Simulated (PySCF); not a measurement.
**CH4ClSi (SMILES [SiH2]CCl): UB2GP-PLYP/cc-pVTZ (density fitting with aug-cc-pvtz-jkfit)**

What is the vertical doublet–quartet gap of CH4ClSi at UB2GP-PLYP/cc-pVTZ (density fitting with aug-cc-pvtz-jkfit)? The job is set up through a Python script.

The calculation is run with PySCF 2.14.0.

5 further runs of the same task are left out: 1 that didn't finish, 4 set aside as unsound or not needed.

### Step 1. Starting point

The species is CH4ClSi (7 atoms), meant as a doublet with charge 0. As SMILES, `[SiH2]CCl`. The shape is that of a GFN2-xTB optimisation. This is one conformer, not always the lowest.

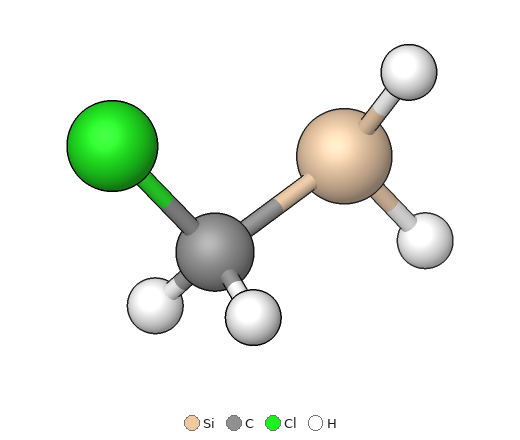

Viewed from a chosen angle; silicon light orange, carbon grey, chlorine green, hydrogen white.

### Step 2. The energy at UB2GP-PLYP/cc-pVTZ (density fitting with aug-cc-pvtz-jkfit)

job.py

```python
from pyscf import gto, dft, mp

system = gto.M(
    atom='''
Si
C 1 1.907071
Cl 2 1.791199 1 109.18977
H 1 1.453272 2 111.18042 3 52.64019
H 1 1.457516 4 116.16019 2 -126.59337
H 2 1.087825 3 106.74513 1 -123.06615
H 2 1.09003 6 108.2893 3 113.94542
''',
    max_memory=1860,
    basis='cc-pvtz',
    verbose=4,
    charge=0,
    spin=1,
)

calc0 = dft.UKS(system, xc='0.65*HF + 0.35*B88, 0.64*LYP')
calc0 = calc0.density_fit(auxbasis='aug-cc-pvtz-jkfit')
calc0.max_cycle = 100
calc0.kernel()
if not calc0.converged:
    calc0 = calc0.newton().run(calc0.mo_coeff, calc0.mo_occ)

pt = mp.MP2(calc0, frozen=11).run()
etot = calc0.e_tot + 0.36 * pt.e_corr
print('PT2 part  %.8f' % (0.36 * pt.e_corr))
print('Final energy', etot)
calc0.analyze()
```

Run with:

```
OMP_NUM_THREADS=1 python job.py
```

The log of the run:

```text
PySCF version 2.14.0

[INPUT] num. atoms = 7
[INPUT] num. electrons = 41
[INPUT] charge = 0
[INPUT] spin (= nelec alpha-beta = 2S) = 1
[INPUT] symmetry False subgroup None
[INPUT] Mole.unit = angstrom
[INPUT] Symbol           X                Y                Z      unit          X                Y                Z       unit  Magmom
[INPUT]  1 Si     0.000000000000   0.000000000000   0.000000000000 AA    0.000000000000   0.000000000000   0.000000000000 Bohr   0.0
[INPUT]  2 C      1.907071000000   0.000000000000   0.000000000000 AA    3.603841890100   0.000000000000   0.000000000000 Bohr   0.0
[INPUT]  3 Cl     2.495834575039   0.000000000000   1.691671159034 AA    4.716443799043   0.000000000000   3.196795183401 Bohr   0.0
[INPUT]  4 H     -0.525075807289   1.077087992764   0.822299433557 AA   -0.992249470411   2.035401318381   1.553920721808 Bohr   0.0
[INPUT]  5 H     -0.495014014833  -0.062848300326  -1.369439340212 AA   -0.935440915856  -0.118766075011  -2.587865297206 Bohr   0.0
[INPUT]  6 H      2.340827184427  -0.872984764472  -0.482821296232 AA    4.423522283505  -1.649702115771  -0.912400016986 Bohr   0.0
[INPUT]  7 H      2.324743669047   0.892018716484  -0.466923496811 AA    4.393128844315   1.685671072140  -0.882357530097 Bohr   0.0

nuclear repulsion = 132.998821146951
number of shells = 51
number of NR pGTOs = 224
number of NR cGTOs = 154
basis = cc-pvtz
ecp = {}

******** <class 'pyscf.df.df_jk.DFUKS'> ********
method = DFUKS
initial guess = minao
damping factor = 0
level_shift factor = 0
DIIS = <class 'pyscf.scf.diis.CDIIS'>
diis_start_cycle = 1
diis_space = 8
diis_damp = 0
SCF conv_tol = 1e-09
SCF conv_tol_grad = None
SCF max_cycles = 100
direct_scf = False
number electrons alpha = 21  beta = 20
XC library pyscf.dft.libxc version 7.0.0
    S. Lehtola, C. Steigemann, M. J.T. Oliveira, and M. A.L. Marques.,  SoftwareX 7, 1–5 (2018)
XC functionals = 0.65*HF + 0.35*B88, 0.64*LYP
    A. D. Becke.,  Phys. Rev. A 38, 3098 (1988)
    C. Lee, W. Yang, and R. G. Parr.,  Phys. Rev. B 37, 785 (1988)
    B. Miehlich, A. Savin, H. Stoll, and H. Preuss.,  Chem. Phys. Lett. 157, 200 (1989)
radial grids:
    Treutler-Ahlrichs [JCP 102, 346 (1995); DOI:10.1063/1.469408] (M4) radial grids

becke partition: Becke, JCP 88, 2547 (1988); DOI:10.1063/1.454033
pruning grids: <function nwchem_prune>
grids dens level: 3
symmetrized grids: False
atomic radii adjust function: <function treutler_atomic_radii_adjust>
small_rho_cutoff = 0
Set gradient conv threshold to 3.16228e-05
tot grids = 91416
******** <class 'pyscf.df.df.DF'> ********
auxbasis = aug-cc-pvtz-jkfit
init E= -789.648966515578
[... the frontier-level lines of each cycle are left out ...]


cycle= 1 E= -789.576382158917  delta_E= 0.0726  |g|= 0.195  |ddm|= 1.24
cycle= 2 E= -789.597706859543  delta_E= -0.0213  |g|= 0.142  |ddm|= 0.288
cycle= 3 E= -789.607919238243  delta_E= -0.0102  |g|= 0.0287  |ddm|= 0.0964
cycle= 4 E= -789.608716570984  delta_E= -0.000797  |g|= 0.00965  |ddm|= 0.036
cycle= 5 E= -789.608801003307  delta_E= -8.44e-05  |g|= 0.00266  |ddm|= 0.0123
cycle= 6 E= -789.608813056585  delta_E= -1.21e-05  |g|= 0.000954  |ddm|= 0.00521
cycle= 7 E= -789.608814787892  delta_E= -1.73e-06  |g|= 0.000326  |ddm|= 0.00222
cycle= 8 E= -789.608814991712  delta_E= -2.04e-07  |g|= 9.62e-05  |ddm|= 0.000861
cycle= 9 E= -789.60881500968  delta_E= -1.8e-08  |g|= 2.55e-05  |ddm|= 0.000236
cycle= 10 E= -789.608815010979  delta_E= -1.3e-09  |g|= 9.57e-06  |ddm|= 5.24e-05
cycle= 11 E= -789.608815011157  delta_E= -1.77e-10  |g|= 4.83e-06  |ddm|= 2.19e-05
Extra cycle  E= -789.608815011192  delta_E= -3.52e-11  |g|= 2.95e-06  |ddm|= 9.18e-06
converged SCF energy = -789.608815011192  <S^2> = 0.75308812  2S+1 = 2.0030857

******** <class 'pyscf.mp.dfump2.DFUMP2'> ********
nocc = (np.int64(10), np.int64(9)), nmo = (143, 143)
frozen orbitals 11
E(DFUMP2) = -790.150427756341  E_corr = -0.541612745149421
E(SCS-DFUMP2) = -790.153178836012  E_corr = -0.544363824820117
E_corr(same-spin) = -0.121813233875987
E_corr(oppo-spin) = -0.419799511273434
PT2 part  -0.19498059
Final energy -789.8037955994456
**** SCF Summaries ****
Total Energy =                        -789.608815011191837
Nuclear Repulsion Energy =             132.998821146950576
One-electron Energy =                -1354.808087604034199
Two-electron Energy =                  432.200451445891758
Two-electron Coulomb Energy =          487.719398086502110
DFT Exchange-Correlation Energy =      -55.518946640610359
**** MO energy ****
                             alpha | beta                alpha | beta
MO #1   energy= -103.411819754298  | -103.411819161532  occ= 1 | 1
MO #2   energy= -67.6506702135998  | -67.6456753964764  occ= 1 | 1
MO #3   energy= -10.8328003251203  | -10.8325766410357  occ= 1 | 1
MO #4   energy= -10.0777538369047  | -10.0777454809052  occ= 1 | 1
MO #5   energy= -7.67389743710288  | -7.67390683755913  occ= 1 | 1
MO #6   energy= -7.66890320051422  | -7.66892308873592  occ= 1 | 1
MO #7   energy= -7.66890190923067  | -7.66888918097885  occ= 1 | 1
MO #8   energy= -5.77521494761933  | -5.76855936874949  occ= 1 | 1
MO #9   energy= -3.99744493354012  | -3.98586139495687  occ= 1 | 1
MO #10  energy= -3.98906838878397  | -3.98561009015705  occ= 1 | 1
MO #11  energy= -3.98880846670509  | -3.97932950473602  occ= 1 | 1
MO #12  energy= -1.01355065623209  | -1.012739237812    occ= 1 | 1
MO #13  energy= -0.813382619619899 | -0.809502622733982 occ= 1 | 1
MO #14  energy= -0.644396092426629 | -0.615116189437691 occ= 1 | 1
MO #15  energy= -0.557263135479172 | -0.552258099991917 occ= 1 | 1
MO #16  energy= -0.51231932029626  | -0.50971661019452  occ= 1 | 1
MO #17  energy= -0.461818916233961 | -0.458055858193639 occ= 1 | 1
MO #18  energy= -0.448355284332651 | -0.441198405282842 occ= 1 | 1
MO #19  energy= -0.382943892949367 | -0.38231533612983  occ= 1 | 1
MO #20  energy= -0.364916234853784 | -0.36274436207963  occ= 1 | 1
MO #21  energy= -0.281957584022416 | -0.0218143662258488 occ= 1 | 0
MO #22  energy= 0.0633842453973674 | 0.0695960912990987 occ= 0 | 0
MO #23  energy= 0.102035570157914  | 0.10908170451062   occ= 0 | 0
MO #24  energy= 0.110665788424766  | 0.121239267398428  occ= 0 | 0
MO #25  energy= 0.127458592331381  | 0.133676183678064  occ= 0 | 0
MO #26  energy= 0.137930674582329  | 0.1416287362921    occ= 0 | 0
MO #27  energy= 0.142017160775959  | 0.159751858541668  occ= 0 | 0
[... 114 lines of this table left out ...]
MO #142 energy= 4.37835764775015   | 4.38137747068112   occ= 0 | 0
MO #143 energy= 4.81537417710127   | 4.81685173864821   occ= 0 | 0
MO #144 energy= 4.86735915666968   | 4.86951672231346   occ= 0 | 0
MO #145 energy= 4.90906795514573   | 4.91019445175198   occ= 0 | 0
MO #146 energy= 4.92596950126235   | 4.92694098975147   occ= 0 | 0
MO #147 energy= 5.09856488030994   | 5.10003357957689   occ= 0 | 0
MO #148 energy= 5.19091141910571   | 5.19368737033927   occ= 0 | 0
MO #149 energy= 5.24632080150553   | 5.24694220435314   occ= 0 | 0
MO #150 energy= 5.28321913820568   | 5.28492798870739   occ= 0 | 0
MO #151 energy= 5.43945410017709   | 5.44035230795144   occ= 0 | 0
MO #152 energy= 5.51422847739888   | 5.51450944930621   occ= 0 | 0
MO #153 energy= 6.04647437497111   | 6.04743815719338   occ= 0 | 0
MO #154 energy= 11.3455405723665   | 11.3459224316345   occ= 0 | 0

To work with the spin densities directly, `use mulliken_meta_spin()` only printing them here.

 ** Mulliken spin pop alpha/beta on meta-lowdin orthogonal AOs **
 ** Mulliken Spin Density (per AO)  **
spin_pop of  0 Si 1s       -0.00000
spin_pop of  0 Si 2s        0.00002
spin_pop of  0 Si 3s        0.15608
spin_pop of  0 Si 4s        0.00148
spin_pop of  0 Si 5s        0.00010
spin_pop of  0 Si 2px       0.00000
spin_pop of  0 Si 2py       0.00001
spin_pop of  0 Si 2pz       0.00000
spin_pop of  0 Si 3px       0.06317
spin_pop of  0 Si 3py       0.58639
spin_pop of  0 Si 3pz       0.15969
spin_pop of  0 Si 4px       0.00023
spin_pop of  0 Si 4py       0.00029
spin_pop of  0 Si 4pz       0.00023
spin_pop of  0 Si 5px      -0.00004
spin_pop of  0 Si 5py       0.00000
spin_pop of  0 Si 5pz      -0.00002
spin_pop of  0 Si 3dxy      0.00102
spin_pop of  0 Si 3dyz      0.00144
spin_pop of  0 Si 3dz^2     0.00008
spin_pop of  0 Si 3dxz      0.00018
spin_pop of  0 Si 3dx2-y2    0.00123
spin_pop of  0 Si 4dxy     -0.00003
spin_pop of  0 Si 4dyz     -0.00006
spin_pop of  0 Si 4dz^2    -0.00008
spin_pop of  0 Si 4dxz      0.00002
spin_pop of  0 Si 4dx2-y2   -0.00007
spin_pop of  0 Si 4f-3     -0.00006
spin_pop of  0 Si 4f-2      0.00000
spin_pop of  0 Si 4f-1     -0.00005
spin_pop of  0 Si 4f+0      0.00011
spin_pop of  0 Si 4f+1      0.00011
spin_pop of  0 Si 4f+2      0.00001
spin_pop of  0 Si 4f+3      0.00013
spin_pop of  1 C 1s        0.00000
spin_pop of  1 C 2s       -0.00118
spin_pop of  1 C 3s        0.00003
spin_pop of  1 C 4s        0.00004
spin_pop of  1 C 2px       0.00208
spin_pop of  1 C 2py      -0.00267
spin_pop of  1 C 2pz      -0.00098
spin_pop of  1 C 3px       0.00002
spin_pop of  1 C 3py       0.00021
spin_pop of  1 C 3pz       0.00003
spin_pop of  1 C 4px      -0.00006
spin_pop of  1 C 4py       0.00006
spin_pop of  1 C 4pz       0.00001
spin_pop of  1 C 3dxy      0.00005
spin_pop of  1 C 3dyz      0.00003
spin_pop of  1 C 3dz^2     0.00002
spin_pop of  1 C 3dxz     -0.00001
spin_pop of  1 C 3dx2-y2   -0.00012
spin_pop of  1 C 4dxy      0.00006
spin_pop of  1 C 4dyz      0.00000
spin_pop of  1 C 4dz^2     0.00000
spin_pop of  1 C 4dxz      0.00001
spin_pop of  1 C 4dx2-y2    0.00000
spin_pop of  1 C 4f-3      0.00002
spin_pop of  1 C 4f-2      0.00003
spin_pop of  1 C 4f-1      0.00000
spin_pop of  1 C 4f+0      0.00002
spin_pop of  1 C 4f+1     -0.00000
spin_pop of  1 C 4f+2      0.00001
spin_pop of  1 C 4f+3      0.00003
spin_pop of  2 Cl 1s        0.00000
spin_pop of  2 Cl 2s        0.00000
spin_pop of  2 Cl 3s        0.00034
spin_pop of  2 Cl 4s        0.00002
spin_pop of  2 Cl 5s        0.00000
spin_pop of  2 Cl 2px      -0.00000
spin_pop of  2 Cl 2py       0.00000
spin_pop of  2 Cl 2pz      -0.00000
spin_pop of  2 Cl 3px      -0.00101
spin_pop of  2 Cl 3py       0.00006
spin_pop of  2 Cl 3pz      -0.00014
spin_pop of  2 Cl 4px       0.00004
spin_pop of  2 Cl 4py       0.00001
spin_pop of  2 Cl 4pz       0.00000
spin_pop of  2 Cl 5px       0.00000
spin_pop of  2 Cl 5py      -0.00000
spin_pop of  2 Cl 5pz       0.00000
spin_pop of  2 Cl 3dxy      0.00006
spin_pop of  2 Cl 3dyz      0.00004
spin_pop of  2 Cl 3dz^2    -0.00003
spin_pop of  2 Cl 3dxz      0.00009
spin_pop of  2 Cl 3dx2-y2   -0.00001
spin_pop of  2 Cl 4dxy      0.00001
spin_pop of  2 Cl 4dyz      0.00000
spin_pop of  2 Cl 4dz^2     0.00000
spin_pop of  2 Cl 4dxz      0.00000
spin_pop of  2 Cl 4dx2-y2    0.00000
spin_pop of  2 Cl 4f-3      0.00000
spin_pop of  2 Cl 4f-2      0.00000
spin_pop of  2 Cl 4f-1      0.00000
spin_pop of  2 Cl 4f+0     -0.00000
spin_pop of  2 Cl 4f+1      0.00000
spin_pop of  2 Cl 4f+2     -0.00000
spin_pop of  2 Cl 4f+3     -0.00000
spin_pop of  3 H 1s        0.00589
spin_pop of  3 H 2s       -0.00006
spin_pop of  3 H 3s        0.00017
spin_pop of  3 H 2px       0.00010
spin_pop of  3 H 2py      -0.00072
spin_pop of  3 H 2pz       0.00031
spin_pop of  3 H 3px       0.00001
spin_pop of  3 H 3py       0.00001
spin_pop of  3 H 3pz       0.00002
spin_pop of  3 H 3dxy     -0.00000
spin_pop of  3 H 3dyz     -0.00001
spin_pop of  3 H 3dz^2     0.00001
spin_pop of  3 H 3dxz      0.00001
spin_pop of  3 H 3dx2-y2    0.00002
spin_pop of  4 H 1s        0.00503
spin_pop of  4 H 2s       -0.00006
spin_pop of  4 H 3s        0.00018
spin_pop of  4 H 2px       0.00011
spin_pop of  4 H 2py       0.00005
spin_pop of  4 H 2pz      -0.00046
spin_pop of  4 H 3px       0.00001
spin_pop of  4 H 3py       0.00003
spin_pop of  4 H 3pz      -0.00000
spin_pop of  4 H 3dxy      0.00001
spin_pop of  4 H 3dyz      0.00001
spin_pop of  4 H 3dz^2     0.00001
spin_pop of  4 H 3dxz      0.00000
spin_pop of  4 H 3dx2-y2   -0.00000
spin_pop of  5 H 1s        0.00057
spin_pop of  5 H 2s        0.00006
spin_pop of  5 H 3s        0.00002
spin_pop of  5 H 2px       0.00001
spin_pop of  5 H 2py       0.00000
spin_pop of  5 H 2pz       0.00000
spin_pop of  5 H 3px       0.00001
spin_pop of  5 H 3py      -0.00000
spin_pop of  5 H 3pz       0.00000
spin_pop of  5 H 3dxy     -0.00000
spin_pop of  5 H 3dyz      0.00000
spin_pop of  5 H 3dz^2     0.00000
spin_pop of  5 H 3dxz      0.00001
spin_pop of  5 H 3dx2-y2    0.00000
spin_pop of  6 H 1s        0.01892
spin_pop of  6 H 2s        0.00073
spin_pop of  6 H 3s        0.00010
spin_pop of  6 H 2px      -0.00004
spin_pop of  6 H 2py       0.00003
spin_pop of  6 H 2pz       0.00002
spin_pop of  6 H 3px      -0.00001
spin_pop of  6 H 3py       0.00003
spin_pop of  6 H 3pz       0.00001
spin_pop of  6 H 3dxy     -0.00000
spin_pop of  6 H 3dyz      0.00000
spin_pop of  6 H 3dz^2     0.00000
spin_pop of  6 H 3dxz      0.00000
spin_pop of  6 H 3dx2-y2    0.00000
 ** Mulliken Spin Density (per atom)  **
spin density of  0 Si =      0.97162
spin density of  1 C =     -0.00225
spin density of  2 Cl =     -0.00050
spin density of  3 H =      0.00575
spin density of  4 H =      0.00491
spin density of  5 H =      0.00068
spin density of  6 H =      0.01979
 ** Mulliken pop alpha/beta on meta-lowdin orthogonal AOs **
 ** Mulliken pop       alpha | beta **
pop of  0 Si 1s        1.00000 | 1.00000
pop of  0 Si 2s        0.99993 | 0.99991
pop of  0 Si 3s        0.65170 | 0.49562
pop of  0 Si 4s        0.00377 | 0.00229
pop of  0 Si 5s        0.00017 | 0.00007
pop of  0 Si 2px       0.99999 | 0.99999
pop of  0 Si 2py       0.99999 | 0.99998
pop of  0 Si 2pz       0.99999 | 0.99999
pop of  0 Si 3px       0.36547 | 0.30230
pop of  0 Si 3py       0.71615 | 0.12976
pop of  0 Si 3pz       0.49332 | 0.33363
pop of  0 Si 4px       0.00476 | 0.00453
pop of  0 Si 4py       0.00248 | 0.00219
pop of  0 Si 4pz       0.00463 | 0.00440
pop of  0 Si 5px       0.00027 | 0.00030
pop of  0 Si 5py       0.00005 | 0.00005
pop of  0 Si 5pz       0.00014 | 0.00016
pop of  0 Si 3dxy      0.00200 | 0.00097
pop of  0 Si 3dyz      0.00399 | 0.00254
pop of  0 Si 3dz^2     0.00429 | 0.00421
pop of  0 Si 3dxz      0.00154 | 0.00135
pop of  0 Si 3dx2-y2    0.00526 | 0.00403
pop of  0 Si 4dxy      0.00036 | 0.00040
pop of  0 Si 4dyz      0.00025 | 0.00031
pop of  0 Si 4dz^2     0.00043 | 0.00051
pop of  0 Si 4dxz      0.00076 | 0.00074
pop of  0 Si 4dx2-y2    0.00027 | 0.00034
[... 115 lines of this table left out ...]
pop of  6 H 3s        0.00136 | 0.00127
pop of  6 H 2px       0.00017 | 0.00022
pop of  6 H 2py       0.00030 | 0.00026
pop of  6 H 2pz       0.00018 | 0.00016
pop of  6 H 3px       0.00005 | 0.00005
pop of  6 H 3py       0.00013 | 0.00011
pop of  6 H 3pz       0.00007 | 0.00006
pop of  6 H 3dxy      0.00003 | 0.00004
pop of  6 H 3dyz      0.00003 | 0.00002
pop of  6 H 3dz^2     0.00002 | 0.00002
pop of  6 H 3dxz      0.00003 | 0.00003
pop of  6 H 3dx2-y2    0.00001 | 0.00001
In total            21.00000 | 20.00000
 ** Mulliken atomic charges   ( Nelec_alpha | Nelec_beta ) **
charge of  0Si =      0.44565  (     7.26298      6.29136 )
charge of  1C =     -0.37605  (     3.18690      3.18915 )
charge of  2Cl =     -0.13994  (     8.56972      8.57022 )
charge of  3H =     -0.09308  (     0.54941      0.54366 )
charge of  4H =     -0.10544  (     0.55518      0.55027 )
charge of  5H =      0.13619  (     0.43225      0.43156 )
charge of  6H =      0.13266  (     0.44356      0.42377 )
Dipole moment(X, Y, Z, Debye): -0.39973,  0.15721, -1.83946
```

Run time: 23 s. Hardware: 1 thread of Intel Xeon at 2.80GHz (Skylake/Cascade Lake), shared host; peak memory 0.6 GiB.

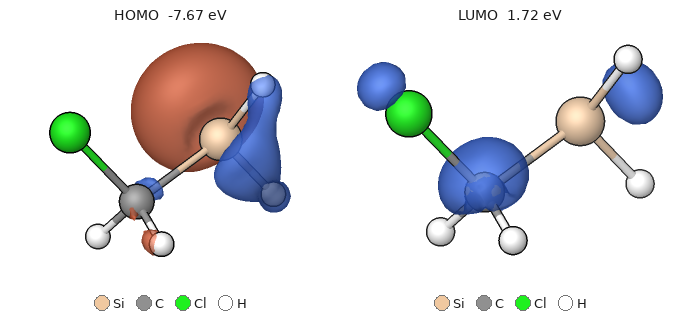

Frontier orbitals of this run (spin up), surfaces at ±0.2 Å^-3/2.

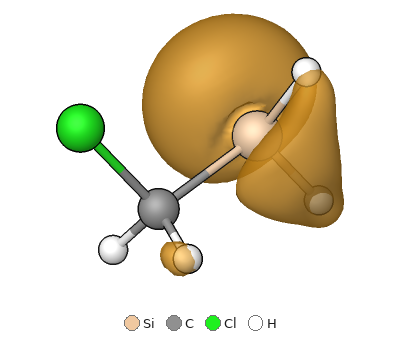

Spin density, surfaces at ±0.03 e/Å³.

[end of part 1 of 2]
